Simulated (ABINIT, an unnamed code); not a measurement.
# A GW chain in ABINIT: SrTaNO2 (Pmm2), part 3 of 3

Aim: the G0W0 gap of SrTaNO2 (Pmm2) on LDA, step by step.

ABINIT 10.8.3; LDA and many-body steps on it, plane waves. Known limits of the many-body steps: not at the basis limit; no spin-orbit coupling; coarse k mesh.

So far. Step 3 (Bands along the symmetry lines): The gap is 0.679 eV, −0.032 eV from the run before at this level. Step 4 (Empty states on the mesh, 2×2×2 mesh, 57 bands): On this mesh the gap is 0.710 eV.

## (5) Screening, 2×2×2 mesh, 53 bands, screening to 98 eV

The RPA dielectric matrix is built and inverted for each q.

This step: RPA screening on LDA, plane waves, norm-conserving pseudopotentials.

Input file run.abi:

```
acell 3*1.0 Angstrom
rprim 
  4.055456000000 0.000000000000 0.000000000000
  0.000000000000 4.097852000000 0.000000000000
  0.000000000000 0.000000000000 4.075672000000
ntypat 4
znucl 38 73 7 8
natom 5
typat 1 2 3 4 4
xred 
  0.000000000000 0.000000000000 0.004458000000
  0.500000000000 0.500000000000 0.511321000000
  0.500000000000 0.000000000000 0.481143000000
  0.000000000000 0.500000000000 0.504843000000
  0.500000000000 0.500000000000 0.998236000000
pp_dirpath "pseudos"
pseudos "Sr.upf, Ta.upf, N.upf, O.upf"
ecut 36
ngkpt 2 2 2
nshiftk 1
shiftk 0 0 0
kptopt 1
chksymbreak 0
istwfk *1
occopt 1
irdwfk 1
optdriver 3
nband 53
ecuteps 3.6
inclvkb 2
awtr 1
symchi 1
indata_prefix "in"
outdata_prefix "out"
tmpdata_prefix "tmp"
```

On the command line:

```bash
> OMP_NUM_THREADS=1 mpirun -n 4 abinit run.abi > log
```

Numbers of over 12 decimals in the logs are rounded to 6 here.

The log of the run:

```text
.Version 10.8.3 of ABINIT. v10.8.2 released Aug 2026.

 Symmetries : space group Pm m 2 (# 25); Bravais oP (primitive ortho.)
[... echo of the input left out ...]
== DATASET  1 ==================================================================
-   mpi_nproc: 4, omp_nthreads: 1 (-1 if OMP is not activated)

--- !DatasetInfo
iteration_state: {dtset: 1, }
dimensions: {natom: 5, nkpt: 8, mband: 53, nsppol: 1, nspinor: 1, nspden: 1, mpw: 4732, }
cutoff_energies: {ecut:  36.0, pawecutdg:  -1.0, }
electrons: {nelect:   4.00000000E+01, charge:   0.00000000E+00, occopt:   1.00000000E+00, tsmear:   1.00000000E-02, }

 SCREENING: Calculation of the susceptibility and dielectric matrices

 Based on a program developped by R.W. Godby, V. Olevano, G. Onida, and L. Reining.
 Incorporated in ABINIT by V. Olevano, G.-M. Rignanese, and M. Torrent.
.Using double precision arithmetic ; gwpc =  8

[... cell and pseudopotentials left out ...]
--------------------------------------------------------------------------------

 ==== K-mesh for the wavefunctions ====
 Number of points in the irreducible wedge :     8
[... list of points left out ...]
 Together with  4 symmetry operations and time-reversal symmetry
 yields     8 points in the full Brillouin Zone.

 ==== Q-mesh for the screening function ====
 Number of points in the irreducible wedge :     8
[... list of points left out ...]
 Together with  4 symmetry operations and time-reversal symmetry
 yields     8 points in the full Brillouin Zone.

 setmesh: FFT mesh size selected  =    27x   27x   27
          total number of points  =        19683

 vcoul_init : cutoff-mode = AUXILIARY_FUNCTION
 q-points for optical limit:   1
     1)      0.000010    0.000020    0.000030

- screening: taking advantage of time-reversal symmetry
- Maximum band index for partially occupied states nbvw = 20
- Remaining bands to be divided among processors   nbcw = 33
- Number of bands treated by each node ~8

 Number of electrons calculated from density =   40.0000; Expected =   40.0000
 average of density, n =  0.087512
 r_s =    1.3973
 omega_plasma =   28.5358 [eV]

 calculating chi0 at frequencies [eV] :
  1    0.000000E+00    0.000000E+00
  2    0.000000E+00    2.853578E+01

--------------------------------------------------------------------------------
  q-point number  1        q = ( 0.000000, 0.000000, 0.000000) [r.l.u.]
--------------------------------------------------------------------------------
[... chi0 elements left out ...]
 For q-point:  0.000010 0.000020 0.000030
  dielectric constant =  24.3336
  dielectric constant without local fields =  27.7024

  Average fulfillment of the sum rule on Im[epsilon] for q-point    1 :     38.72  [%]
[... wings left out ...]
  q-point number  2        q = ( 0.500000, 0.000000, 0.000000) [r.l.u.]
--------------------------------------------------------------------------------
[... chi0 elements left out ...]
  Average fulfillment of the sum rule on Im[epsilon] for q-point    2 :     52.69  [%]

 [... 6 further q-points ...]
```

Numbers from this step:

| Property | Result |
| --- | --- |
| ε∞ with local fields, on this mesh, along the program's q direction | 24.33 |
| the same without local fields | 27.70 |
| plasma frequency | 28.54 eV |
| plane waves in the screening matrix | 147 |

Local fields lower ε∞ by 12 %. On a Γ-centred mesh this coarse the value itself is usually too large, while a short band sum pulls it down.

## (6) Self-energy, 2×2×2 mesh, 53 bands, screening to 98 eV

The self-energy is evaluated for the states that the input lists, and the levels follow from it, in one-shot runs by the linearised quasiparticle equation.

This step: G0W0 on LDA, plane waves, norm-conserving pseudopotentials.

run.abi, as its differences from that of step 5:

```diff
@@ -26,8 +26,17 @@
 irdwfk 1
-optdriver 3
+optdriver 4
 nband 53
+gwcalctyp 0
+ecutsigx 36
+symsigma 1
+nkptgw 2
+kptgw 
+  0.0000000000 0.0000000000 0.5000000000
+  0.0000000000 0.0000000000 0.0000000000
+bdgw 
+  19 22
+  19 22
 ecuteps 3.6
-inclvkb 2
-awtr 1
-symchi 1
+irdscr 1
+ppmodel 1
 indata_prefix "in"
```

The log of the run:

```text
.Version 10.8.3 of ABINIT. v10.8.2 released Aug 2026.

 Symmetries : space group Pm m 2 (# 25); Bravais oP (primitive ortho.)
[... echo of the input left out ...]
== DATASET  1 ==================================================================
-   mpi_nproc: 4, omp_nthreads: 1 (-1 if OMP is not activated)

--- !DatasetInfo
iteration_state: {dtset: 1, }
dimensions: {natom: 5, nkpt: 8, mband: 53, nsppol: 1, nspinor: 1, nspden: 1, mpw: 4732, }
cutoff_energies: {ecut:  36.0, pawecutdg:  -1.0, }
electrons: {nelect:   4.00000000E+01, charge:   0.00000000E+00, occopt:   1.00000000E+00, tsmear:   1.00000000E-02, }

 SIGMA: Calculation of the GW corrections

 Based on a program developped by R.W. Godby, V. Olevano, G. Onida, and L. Reining.
 Incorporated in ABINIT by V. Olevano, G.-M. Rignanese, and M. Torrent.
.Using double precision arithmetic ; gwpc =  8

[... cell and pseudopotentials left out ...]
--------------------------------------------------------------------------------

 ==== K-mesh for the wavefunctions ====
 Number of points in the irreducible wedge :     8
[... list of points left out ...]
 Together with  4 symmetry operations and time-reversal symmetry
 yields     8 points in the full Brillouin Zone.

 ==== Q-mesh for screening function ====
 Number of points in the irreducible wedge :     8
[... list of points left out ...]
 Together with  4 symmetry operations and time-reversal symmetry
 yields     8 points in the full Brillouin Zone.

 vcoul_init : cutoff-mode = AUXILIARY_FUNCTION
 q-points for optical limit:   1
     1)      0.000010    0.000020    0.000030
 setmesh: FFT mesh size selected  =    45x   45x   45
          total number of points  =        91125

 Number of electrons calculated from density =   40.0000; Expected =   40.0000
 average of density, n =  0.087512
 r_s =    1.3973
 omega_plasma =   28.5358 [eV]

 === KS Band Gaps ===
  >>>> For spin  1
   Minimum direct gap =   0.9024 [eV], located at k-point      :   0.0000  0.0000  0.0000
   Fundamental gap    =   0.7104 [eV], Top of valence bands at :   0.0000  0.0000  0.5000
                                       Bottom of conduction at :   0.0000  0.0000  0.0000
 SIGMA fundamental parameters:
 PLASMON POLE MODEL  1
 number of plane-waves for SigmaX                 4729
 number of plane-waves for SigmaC and W            147
 number of plane-waves for wavefunctions          4729
 number of bands                                    53
 number of independent spin polarizations            1
 number of spinorial components                      1
 number of k-points in IBZ                           8
 number of q-points in IBZ                           8
 number of symmetry operations                       4
 number of k-points in BZ                            8
 number of q-points in BZ                            8
 number of frequencies for dSigma/dE                 9
 frequency step for dSigma/dE [eV]                0.25
 number of omega for Sigma on real axis              0
 max omega for Sigma on real axis  [eV]           0.00
 zcut for avoiding poles [eV]                     0.10

 EPSILON^-1 parameters (SCR file):
 dimension of the eps^-1 matrix on file            147
 dimension of the eps^-1 matrix used               147
 number of plane-waves for wavefunctions          4729
 number of bands                                    53
 number of q-points in IBZ                           8
 number of frequencies                               2
 number of real frequencies                          1
 number of imag frequencies                          1

 matrix elements of self-energy operator (all in [eV])

 Perturbative Calculation

--- !SelfEnergy_ee
iteration_state: {dtset: 1, }
kpoint     : [   0.000,    0.000,    0.500, ]
spin       : 1
KS_gap     :    1.137
QP_gap     :    2.168
Delta_QP_KS:    1.031
data: !SigmaeeData |
     Band     E0 <VxcDFT>   SigX SigC(E0)      Z dSigC/dE  Sig(E)    E-E0       E
       19   7.064 -16.062 -19.457   4.260   0.774  -0.292 -15.392   0.670   7.733
       20   7.802 -18.075 -21.819   4.732   0.773  -0.294 -17.311   0.764   8.566
       21   8.939 -14.907  -8.894  -3.802   0.812  -0.232 -13.112   1.795  10.734
       22  11.146 -17.463 -11.069  -3.913   0.789  -0.268 -15.507   1.956  13.102

--- !SelfEnergy_ee
iteration_state: {dtset: 1, }
kpoint     : [   0.000,    0.000,    0.000, ]
spin       : 1
KS_gap     :    0.902
QP_gap     :    1.796
Delta_QP_KS:    0.894
data: !SigmaeeData |
     Band     E0 <VxcDFT>   SigX SigC(E0)      Z dSigC/dE  Sig(E)    E-E0       E
       19   7.595 -16.259 -19.414   4.097   0.774  -0.293 -15.530   0.728   8.324
       20   7.610 -17.146 -20.092   4.026   0.783  -0.277 -16.300   0.846   8.456
       21   8.513 -14.565  -8.585  -3.841   0.813  -0.229 -12.825   1.740  10.253
       22   8.638 -14.463  -8.612  -3.722   0.815  -0.227 -12.728   1.736  10.373

== END DATASET(S) ==============================================================
================================================================================

 -outvars: echo values of variables after computation  --------
           etotal      0.0000000000E+00
            nband          53
             nkpt           8
          spgroup          25
 [... the other variables as echoed above ...]

 Calculation completed.
```

This step gave:

```
G0W0 gap on the points computed              : 1.687 eV
starting gap on the mesh                     : 0.7105 eV
k of the valence top                         : 0, 0, 0.5
k of the conduction bottom                   : 0, 0, 0
Z at the valence top                         : 0.773
Z at the conduction bottom                   : 0.813
least direct G0W0 gap on the computed points : 1.797 eV
```

The gap on the mesh goes from 0.71 eV to 1.69 eV, a correction of +0.98 eV.

Limits: finite bands, cutoff and mesh; no spin-orbit coupling; coarse k mesh. v1 is the top filled band, c1 the lowest empty one. The levels before and after the correction (eV, zero at the valence-band top of each column):

|  | conduction bottom | valence top |
| --- | --- | --- |
| Kohn-Sham | 0.71 | 0.00 |
| G0W0 | 1.69 | 0.00 |

|  | level | energy (eV) |
| --- | --- | --- |
| Kohn-Sham | (0 0 0.5) v2 | -0.739 |
| Kohn-Sham | (0 0 0.5) v1 | 0.000 |
| Kohn-Sham | (0 0 0.5) c1 | 1.137 |
| Kohn-Sham | (0 0 0.5) c2 | 3.344 |
| Kohn-Sham | Γ v2 | -0.207 |
| Kohn-Sham | Γ v1 | -0.192 |
| Kohn-Sham | Γ c1 | 0.710 |
| Kohn-Sham | Γ c2 | 0.836 |
| G0W0 | (0 0 0.5) v2 | -0.833 |
| G0W0 | (0 0 0.5) v1 | 0.000 |
| G0W0 | (0 0 0.5) c1 | 2.168 |
| G0W0 | (0 0 0.5) c2 | 4.536 |
| G0W0 | Γ v2 | -0.242 |
| G0W0 | Γ v1 | -0.110 |
| G0W0 | Γ c1 | 1.687 |
| G0W0 | Γ c2 | 1.807 |

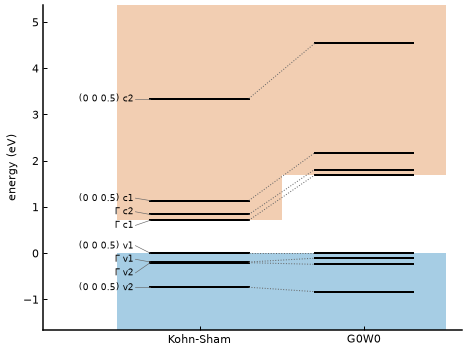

Levels before and after the correction. Shaded: valence and conduction bands.

## (8) Results

```yaml
lda_gap: 0.68 eV, indirect (only 1 meV under the direct gap)
g0w0_gap_on_the_mesh: 1.69 eV
g0w0_gap_over_the_zone_rigid_shift: 1.66 eV
gw_settings: 2×2×2 mesh, 53 bands, screening to 98 eV, Godby-Needs plasmon pole
known_limits: not at the basis limit; no spin-orbit coupling; coarse k mesh
```

In words: G0W0 moves the gap on the mesh from 0.71 eV to 1.69 eV (+0.98 eV), with Z of 0.77 and 0.81 at the edges. The mesh misses the band edges by 0.03 eV in all; a rigid shift gives 1.66 eV for the zone. Local fields lower the RPA ε∞ on this mesh from 27.70 to 24.33; a Γ-centred mesh this coarse tends to raise both, most where the direct gap is narrow, while a short band sum lowers them. Only 2 of the mesh's irreducible points were corrected, so a valley elsewhere could overtake. Bands and cutoff are finite, so the gap is not at the basis limit. The miss can reach some tenths of an eV and take either sign; the mesh is an error of its own. In the G0W0 run levels were corrected at 2 k points alone, so a gap called «on the mesh» is the least over those, and an edge elsewhere would be missed. The 2×2×2 mesh is coarse for this cell, which bears on the long-range parts of exchange and screening. The many-body steps are scalar-relativistic: spin-orbit coupling is not in them.

[Paths, hosts, dates, memory and timing lines, banners, echoed tables and standing remarks are left out of the program output.]

[Logs are printed without paths, hosts, clocks, repeated set-up lines and the standing remarks that a program may print on its own settings, such as how far it seeks lower states.]

[Runs of the session that timed out or met a known fault of the program may be left out.]

[Hosts, paths, dates, database ids (printed as entryN), source tags and the programs' standing remarks are cut or masked in the printed files.]

[G0W0 gaps are taken among the corrected bands and points alone; a level outside them can change the order at an edge.]

[Where the unnamed code stands beside ABINIT at settings called matched, ABINIT's density can come from a denser mesh and the files from another edition; pairs whose starting gaps differed by over 0.03 eV were left out, so agreement reads better than it is.]
